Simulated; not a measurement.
Run report: Al$_{16}$SiF$_{2}$, single-point calculation

Al$_{16}$SiF$_{2}$ (slab, 19 atoms in the cell), computed with DFT, PBE, dispersion d3bj, plane waves, PAW, no spin polarisation.

The structure derives from an entry of the Crystallography Open Database. Figures and captions count atoms from 1; the log counts them from 0 in places.

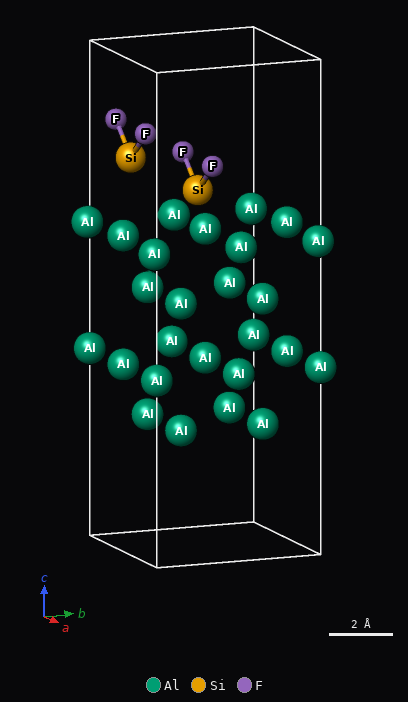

Figure 1. The structure as given in the input (ball-and-stick view of the cell of the calculation, with the vacuum cut short, seen slightly off an axis). An atom can appear more than once, as a periodic image.

### Input file
```yaml
crystal:
  lattice:
    - [5.6324246418, 0.0, 0.0]
    - [0.0, 5.6324246418, 0.0]
    - [0.0, 0.0, 25.9653034634]
  atoms:
    - { symbol: Al, position: [0.25, 0.25, 0.3273599329] }
    - { symbol: Al, position: [0.25, 0.75, 0.3273599329] }
    - { symbol: Al, position: [0.75, 0.25, 0.3273599329] }
    - { symbol: Al, position: [0.75, 0.75, 0.3273599329] }
    - { symbol: Al, position: [0.5, 0.5, 0.4040531567] }
    - { symbol: Al, position: [0.5, 0.0, 0.4040531567] }
    - { symbol: Al, position: [0.0, 0.5, 0.4040531567] }
    - { symbol: Al, position: [0.0, 0.0, 0.4040531567] }
    - { symbol: Al, position: [0.7456132952, 0.7499887516, 0.4837305963] }
    - { symbol: Al, position: [0.7494721783, 0.2500181036, 0.4860712448] }
    - { symbol: Al, position: [0.2543867048, 0.7500112484, 0.4837305963] }
    - { symbol: Al, position: [0.2505278217, 0.2499818964, 0.4860712448] }
    - { symbol: Al, position: [-0.0002151412, -0.0148385035, 0.5621432515] }
    - { symbol: Al, position: [0.0002151412, 0.5148385035, 0.5621432515] }
    - { symbol: Al, position: [0.4998566242, -0.0008395597, 0.565254737] }
    - { symbol: Al, position: [0.5001433758, 0.5008395597, 0.565254737] }
    - { symbol: Si, position: [0.0, 0.25, 0.6382679932] }
    - { symbol: F, position: [-0.2230641008, 0.2507943466, 0.6770855979] }
    - { symbol: F, position: [0.2230641008, 0.2492056534, 0.6770855979] }
  symmetry: { detect: false }
basis:
  ecutwfc: 420
kpoints:
  mp_grid: { grid: [6, 6, 1] }
hamiltonian:
  xc: pbe
  dispersion: d3bj
scf:
  occupations: { method: tetrahedron_uncorrected }
output:
  forces: true
  eigenvalues: true
efield:
  axis: 3
  dipole_correction: true
  ramp_width: 0.04
```

Launch command:
```bash
dft run input.yaml --threads 2 --pin off --max-ram 5120MiB --backend cpu --events-out ev --progress --plain --runs-dir out
```

### The program's output
```
band count auto-derived: 53 (N_el = 66.0; filled up to band 33; 52 by the electrons, moments and atoms)
Engine: dft, x86_64-unknown-linux-gnu
Pseudopotentials: kind: paw
Pseudopotential: Al, paw, valence charge 3, recommended cutoff 420 eV (normal), Al.paw
Pseudopotential: Si, paw, valence charge 4, recommended cutoff 420 eV (normal), Si.paw
Pseudopotential: F, paw, valence charge 7, recommended cutoff 420 eV (normal), F.paw
Functional definition: PBE
  parameter kappa = 0.804
  parameter beta = 0.06672455060314922
  exchange = pbe_x(kappa = kappa, mu = beta*pi^2/3)
  correlation = pbe_c(beta = beta)
Crystal: 19 atoms, lattice volume = 823.729 Å³
Basis set: ecut = 420 eV, 16123 PW (Γ), exchange–correlation on 80×80×360 points (8 copies of the dense FFT grid, shifted against one another)
Bands: 53, of which v1, the nominal top of the filled ones, is band 33 counted from 1 (32 counted from 0)
Symmetry: 1 space group operations
k-points: 20 of 36 (time reversal used)
Non-local potential: Al, projectors of the file, l = 0: 2, l = 1: 2, l = 2: 1
Non-local potential: Si, projectors of the file, l = 0: 2, l = 1: 2, l = 2: 2
Non-local potential: F, projectors of the file, l = 0: 2, l = 1: 2, l = 2: 1
PAW form: soft (Blöchl's): semilocal exchange-correlation on the pseudo side does not see the compensation charge
PAW one-centre angular grid: Al, 110 points (default); XC on 64 Gauss nodes
PAW one-centre angular grid: Si, 110 points (default); XC on 64 Gauss nodes
PAW one-centre angular grid: F, 110 points (default); XC on 64 Gauss nodes
Initial density: superposition of atomic densities (neutral atoms: chi_scale 0, normalization atom), corrected by the library's trained network
Initial wavefunctions: pseudopotential atomic-orbital guess
Functional: x = pbe(κ = 0.804, μ = 0.2195149727645171), c = pbe(β = 0.06672455060314922)
SCF iter   1: F=—  HF=-10854.769534 eV  |F-HF|=—  |Δ(HF+E_count)|=         —  Δρ=2.43e-3  dr2=1.38e0  ethr=1.77e-3  p=-0.250 e·Å  D=-5.48e-2 V/Å  ΔV_dip=1.42 eV  dr2_dipole=5.11e-1  V_vac-E_F(+/−)=5.51/4.08 eV  ⟨swp⟩=8.0  Hψ=5723  notcnv=0  defer=106
efield: sawtooth ramp at fractional position 0.9822 (placed from the atoms, in the widest stretch of the axis that holds none; the zero of the levels goes with the place), width 0.0400; the density the first Hamiltonian is built on has a dipole p = -0.250 e·Å; the dipole correction subtracts the counter field D = -5.48e-2 V/Å, which shifts the + side's vacuum level by +1.42 eV against the − side's; the planar-averaged density in the ramp window peaks in size at 7.0e-6 e/Å³
preconditioner: auto → none  [metal: no gap  n_scr=86 (ndim 8)  ℏωp=10.2 eV  f_vac=0.535  sad-step TF]
SCF iter   2: F=—  HF=-10854.723760 eV  |F-HF|=—  |Δ(HF+E_count)|=   4.58e-2  Δρ=1.06e-3  dr2=1.91e-1  ethr=1.77e-3  p=-0.249 e·Å  D=-5.47e-2 V/Å  ΔV_dip=1.42 eV  dr2_dipole=7.78e-2  V_vac-E_F(+/−)=5.50/4.08 eV  ⟨swp⟩=1.0  Hψ=1220  notcnv=0  defer=112  κ⁻¹=1.0e0(r=1)
SCF iter   3: F=—  HF=-10854.726911 eV  |F-HF|=—  |Δ(HF+E_count)|=   3.15e-3  Δρ=9.06e-4  dr2=1.30e-1  ethr=2.90e-4  p=-0.209 e·Å  D=-4.59e-2 V/Å  ΔV_dip=1.19 eV  dr2_dipole=1.03e-2  V_vac-E_F(+/−)=5.34/4.15 eV  ⟨swp⟩=2.1  Hψ=1182  notcnv=0  defer=231  κ⁻¹=1.7e-1(r=2)
SCF iter   4: F=—  HF=-10854.719168 eV  |F-HF|=—  |Δ(HF+E_count)|=   7.74e-3  Δρ=4.89e-4  dr2=3.75e-2  ethr=1.96e-4  p=-0.200 e·Å  D=-4.38e-2 V/Å  ΔV_dip=1.14 eV  dr2_dipole=1.30e-2  V_vac-E_F(+/−)=5.41/4.27 eV  ⟨swp⟩=1.8  Hψ=1253  notcnv=0  defer=238  κ⁻¹=1.1e-2(r=3)
SCF iter   5: F=—  HF=-10854.717586 eV  |F-HF|=—  |Δ(HF+E_count)|=   1.58e-3  Δρ=2.38e-4  dr2=1.90e-3  ethr=5.68e-5  p=-0.216 e·Å  D=-4.74e-2 V/Å  ΔV_dip=1.23 eV  dr2_dipole=7.27e-4  V_vac-E_F(+/−)=5.45/4.22 eV  ⟨swp⟩=2.1  Hψ=1108  notcnv=0  defer=238  κ⁻¹=1.3e-3(r=4)
SCF iter   6: F=—  HF=-10854.718032 eV  |F-HF|=—  |Δ(HF+E_count)|=   4.46e-4  Δρ=9.89e-5  dr2=2.21e-4  ethr=2.88e-6  p=-0.205 e·Å  D=-4.50e-2 V/Å  ΔV_dip=1.17 eV  dr2_dipole=1.57e-5  V_vac-E_F(+/−)=5.45/4.28 eV  ⟨swp⟩=3.0  Hψ=1686  notcnv=0  defer=238  κ⁻¹=5.2e-4(r=5)
SCF iter   7: F=—  HF=-10854.718297 eV  |F-HF|=—  |Δ(HF+E_count)|=   2.65e-4  Δρ=3.61e-5  dr2=4.47e-5  ethr=3.35e-7  p=-0.204 e·Å  D=-4.48e-2 V/Å  ΔV_dip=1.16 eV  dr2_dipole=7.08e-6  V_vac-E_F(+/−)=5.46/4.29 eV  ⟨swp⟩=3.4  Hψ=1643  notcnv=0  defer=238  κ⁻¹=1.0e-4(r=6)
SCF iter   8: F=—  HF=-10854.718317 eV  |F-HF|=—  |Δ(HF+E_count)|=   2.07e-5  Δρ=1.41e-5  dr2=3.91e-6  ethr=6.77e-8  p=-0.203 e·Å  D=-4.46e-2 V/Å  ΔV_dip=1.16 eV  dr2_dipole=4.02e-7  V_vac-E_F(+/−)=5.46/4.30 eV  ⟨swp⟩=3.9  Hψ=1730  notcnv=0  defer=238  κ⁻¹=1.1e-5(r=7)
SCF iter   9: F=—  HF=-10854.718323 eV  |F-HF|=—  |Δ(HF+E_count)|=   5.75e-6  Δρ=5.78e-6  dr2=7.37e-7  ethr=5.93e-9  p=-0.203 e·Å  D=-4.46e-2 V/Å  ΔV_dip=1.16 eV  dr2_dipole=8.83e-8  V_vac-E_F(+/−)=5.46/4.30 eV  ⟨swp⟩=3.9  Hψ=1753  notcnv=0  defer=238  κ⁻¹=1.7e-6(r=8)
SCF iter  10: F=—  HF=-10854.718324 eV  |F-HF|=—  |Δ(HF+E_count)|=   4.68e-7  Δρ=2.37e-6  dr2=1.71e-7  ethr=1.12e-9  p=-0.203 e·Å  D=-4.46e-2 V/Å  ΔV_dip=1.16 eV  dr2_dipole=2.81e-8  V_vac-E_F(+/−)=5.46/4.30 eV  ⟨swp⟩=3.8  Hψ=1778  notcnv=0  defer=238  κ⁻¹=7.8e-7(r=8)
iter 11 met the thresholds in force, and the SCF goes on: an eigenvalue changes by 10.06 meV, over its tolerance of 10.00 meV (output.eigenvalues, Limitations)
SCF iter  11: F=-10854.718324 eV  HF=-10854.718324 eV  |F-HF|=9.02e-9  |Δ(HF+E_count)|=   1.76e-8  Δρ=7.99e-7  dr2=7.66e-9  ethr=1.52e-10  p=-0.203 e·Å  D=-4.46e-2 V/Å  ΔV_dip=1.16 eV  dr2_dipole=1.76e-10  V_vac-E_F(+/−)=5.46/4.30 eV  ⟨swp⟩=19.4  Hψ=6148  notcnv=0  κ⁻¹=1.6e-7(r=8)
iter 12 met the thresholds in force, and the SCF goes on: an eigenvalue changes by 10.06 meV, over its tolerance of 10.00 meV (output.eigenvalues, Limitations)
SCF iter  12: F=-10854.718324 eV  HF=-10854.718324 eV  |F-HF|=2.16e-9  |Δ(HF+E_count)|=   9.34e-9  Δρ=3.70e-7  dr2=2.31e-9  ethr=1.16e-11  p=-0.203 e·Å  D=-4.46e-2 V/Å  ΔV_dip=1.16 eV  dr2_dipole=1.05e-10  V_vac-E_F(+/−)=5.46/4.30 eV  ⟨swp⟩=2.0  Hψ=3380  notcnv=0  κ⁻¹=1.1e-7(r=8)
SCF iter  13: F=-10854.718324 eV  HF=-10854.718324 eV  |F-HF|=2.54e-9  |Δ(HF+E_count)|=   1.94e-9  Δρ=2.09e-7  dr2=3.59e-9  ethr=3.50e-12  p=-0.203 e·Å  D=-4.46e-2 V/Å  ΔV_dip=1.16 eV  dr2_dipole=1.10e-9  V_vac-E_F(+/−)=5.46/4.30 eV  ⟨swp⟩=1.8  Hψ=2641  notcnv=0
SCF 1 converged in 13 iterations: F = -10854.718324 eV  dr2 = 3.59e-9
  greatest PAW one-centre occupation: 0.933 electrons in one spin orbital (limit 2), on the F atom at site 18 (counted from 0), in its partial waves of l = 0
```

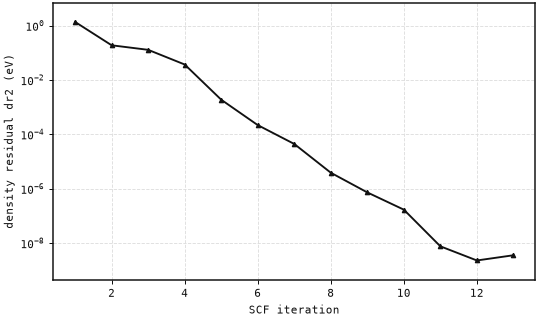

Figure 2. Convergence of the self-consistent field: density residual dr2 against the SCF iteration. The residual falls almost steadily, with no more than small rises.

```
SCF converged after 13 iterations
Stability not checked: this state was not tested for a lower state beside it, because the mixer in use, unlike msr1, does not test its closes by its own steps (another_mixer; see scf.mixing.algorithm and scf.lower_state_search)
an eigenvalue changed by more than its tolerance at an iteration that met the thresholds in force, so the SCF went on 2 times: the last check found none over its tolerance
Free energy (F): -10854.718324 eV
Harris-Foulkes:  -10854.718324 eV  (|F-HF|=2.54e-9)
Internal energy: -10854.717311 eV  (E = F + TS)
E sigma→0 (E₀):  -10854.718324 eV
Entropy (-TS):   -0.001013 eV (-0.053 meV/atom)
Fermi energy:    -0.262824 eV
Dipole field:    D = -0.044655 V/Å  (p = -0.203278 e·Å, saw-weighted, corrected)
Work function:   Φ+ = 5.4607 eV   Φ− = 4.3012 eV
Levels:          The Fermi level and band energies are counted from a zero that moves with the ramp; work functions are not
--- Per-component energies (eV) ---
  E_band       = -405.057135
  E_kinetic    = 807.393101
  E_local      = -18828.294497  (includes V_loc(G=0)·N_el)
  E_nonlocal   = 339.151135
  E_hartree    = 9086.444217
  E_xc         = -842.126379
  E_vxc        = -703.209963  (∫ρ·V_xc dr)
  E_paw        = -8391.210944  (= ΣΔE_a)
  E_vpaw       = -193.282671  (= ΣTr[D̂ρ^β])
  E_aug_tail   = 0.004106  (compensation charges beyond the density's cutoff)
  E_efield     = 0.004539  (sawtooth field / dipole correction)
  E_vefield    = 0.293988  (∫n·V_field dr)
  E_ewald      = 6978.245408
  E_disp       = -4.327996  (pairwise vdW)
  E_smearing   = -0.001013  (= −TS)
  E_closure    = 0.000000  (closes the sum)
  Σ components = -10854.718324   (vs F -10854.718324, Δ=0.00e0)
--- Forces (eV/Å), atoms counted from 1 ---
  atom   1  Al    -0.00769672     0.00015037    -0.20001683
  atom   2  Al     0.00880231    -0.00015299    -0.16534330
  atom   3  Al     0.00769673    -0.00015134    -0.20001681
  atom   4  Al    -0.00880231     0.00015397    -0.16534329
  atom   5  Al    -0.00037545    -0.06259882     0.32212513
  atom   6  Al     0.00037551     0.06259877     0.32212539
  atom   7  Al     0.00011605    -0.06473036     0.42259747
  atom   8  Al    -0.00011612     0.06473038     0.42259768
  atom   9  Al    -0.06768321     0.00039048    -0.10335396
  atom  10  Al    -0.01794085    -0.00044910    -0.08732466
  atom  11  Al     0.06768322    -0.00038862    -0.10335396
  atom  12  Al     0.01794086     0.00044726    -0.08732465
  atom  13  Al     0.00027663     0.07352712    -0.09604136
  atom  14  Al    -0.00027667    -0.07352692    -0.09604122
  atom  15  Al    -0.00008114     0.00454519    -0.13602884
  atom  16  Al     0.00008118    -0.00454518    -0.13602854
  atom  17  Si     0.00000002    -0.00000014     0.08356950
  atom  18  F     -0.00947242    -0.00110064     0.00161238
  atom  19  F      0.00947235     0.00110064     0.00161233
  max |Σ_I F_I| component: 2.25e-5 eV/Å
--- Band table (eV; the first three rows and the last of 20) ---
  k-point 0: bands = ["-25.7201", "-25.1814", "-11.0356", "-10.0303", "-9.3787", "-7.8265", "-7.4418", "-6.8053", "-6.7257", "-6.4444", "-6.4419", "-6.4312", "-6.3990", "-5.8251", "-5.5556", "-5.4303", "-5.2785", "-5.2501", "-5.1694", "-5.0127", "-3.8684", "-3.2871", "-3.1055", "-3.0962", "-2.7417", "-2.6253", "-2.6128", "-1.6882", "-1.5123", "-1.3283", "-1.2584", "-1.2256", "-1.0434", "-0.5132", "-0.4160", "0.0242", "0.0313", "0.2820", "0.5509", "0.6233", "0.9506", "1.4285", "1.5890", "1.8799", "2.1039", "2.2138", "2.7200", "2.9346", "3.0709", "3.3758", "3.9084", "4.3944", "4.5316"]
  k-point 1: bands = ["-25.7201", "-25.1814", "-10.9078", "-9.9393", "-9.3390", "-7.8580", "-7.7029", "-7.4408", "-6.9142", "-6.6819", "-6.4743", "-6.3218", "-6.3184", "-5.8274", "-5.4320", "-5.4060", "-5.0702", "-4.9741", "-4.8147", "-4.5406", "-3.7768", "-3.5848", "-3.4381", "-3.3791", "-2.9746", "-2.7140", "-2.3792", "-2.2810", "-2.1552", "-1.6212", "-0.9642", "-0.5413", "-0.4014", "-0.2086", "-0.1903", "-0.1487", "0.0074", "0.4856", "0.9692", "1.0323", "1.1884", "1.6546", "1.7301", "1.8453", "2.3422", "2.5506", "2.8482", "3.1809", "3.2366", "3.5986", "3.7542", "4.0331", "4.2415"]
  k-point 2: bands = ["-25.7201", "-25.1813", "-10.5272", "-9.7503", "-9.1644", "-8.9418", "-7.8492", "-7.4390", "-7.4268", "-6.7446", "-6.5826", "-5.9599", "-5.9506", "-5.8299", "-5.6687", "-5.3811", "-5.0602", "-4.7280", "-4.6172", "-4.4779", "-4.4501", "-3.6817", "-3.2971", "-3.2133", "-2.9887", "-2.8817", "-2.6125", "-2.3031", "-1.8816", "-1.6025", "-1.1927", "-0.8669", "-0.5953", "-0.0277", "0.1777", "0.7723", "0.8586", "1.2628", "1.3985", "1.5163", "1.6755", "2.0216", "2.0836", "2.2426", "2.4079", "2.7518", "2.7847", "2.8412", "3.2644", "3.5173", "3.5342", "4.0671", "4.3760"]
  k-point 19: bands = ["-25.6977", "-25.2073", "-9.5767", "-8.7604", "-8.7275", "-8.6605", "-8.6440", "-7.6877", "-7.6374", "-7.6211", "-7.4627", "-7.4083", "-6.7051", "-6.6469", "-5.9123", "-5.7778", "-5.6782", "-5.3913", "-5.3186", "-5.1425", "-3.8781", "-2.9254", "-2.5622", "-2.5391", "-1.3323", "-0.9830", "-0.5382", "-0.5168", "-0.4908", "-0.4772", "-0.3138", "-0.3114", "0.4560", "0.5734", "0.6084", "0.6099", "0.8621", "0.9982", "1.0047", "1.0623", "1.6772", "1.8969", "2.2121", "2.2140", "2.3198", "2.4545", "2.5875", "2.6390", "2.6403", "2.6533", "3.2182", "3.2415", "4.0162"]
```

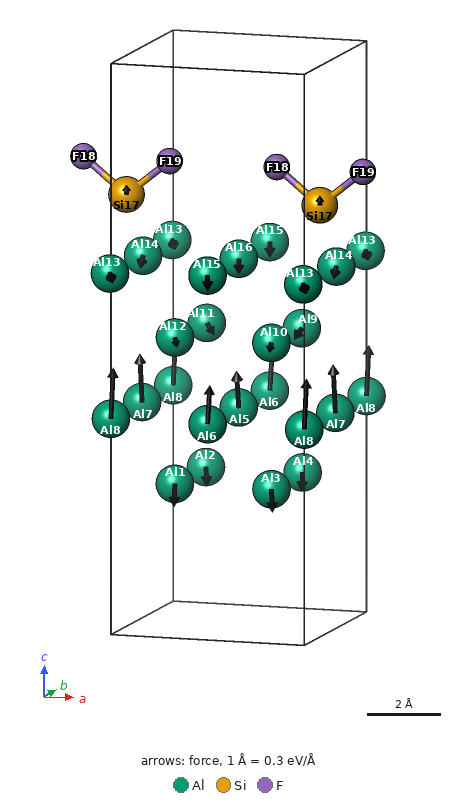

Figure 3. Forces on the atoms as black arrows (ball-and-stick view of the cell of the calculation, with the vacuum cut short, seen slightly off an axis; atoms are numbered from 1 in the order of the input); the smallest are left out. The largest act on Al7, Al8 (0.43 eV/Å); Al5, Al6 (0.33 eV/Å); Al1, Al3 (0.20 eV/Å); Al2, Al4 (0.17 eV/Å), among others. The geometry is not a stationary point of this energy.

### Summary

```tsv
quantity	value
outcome	converged
electrons treated	66
free energy	−10854.7183 eV
Fermi energy	−0.263 eV
gap on the k-point mesh	none (metallic)
largest force (length of the vector)	0.428 eV/Å
hardware	2 threads of Intel Xeon (Granite Rapids), 32 GiB of memory available, shared host
wall time	27 s (CPU time 53 s)
peak memory	1.3 GiB
```

### Remarks

Settings chosen away from the usual ones: kpoints.mp_grid.grid set to [6, 6, 1] (from [5, 5, 1]); scf.occupations.width removed; scf.occupations.method set to tetrahedron_uncorrected (from gaussian); crystal.symmetry set to {"detect": false}.
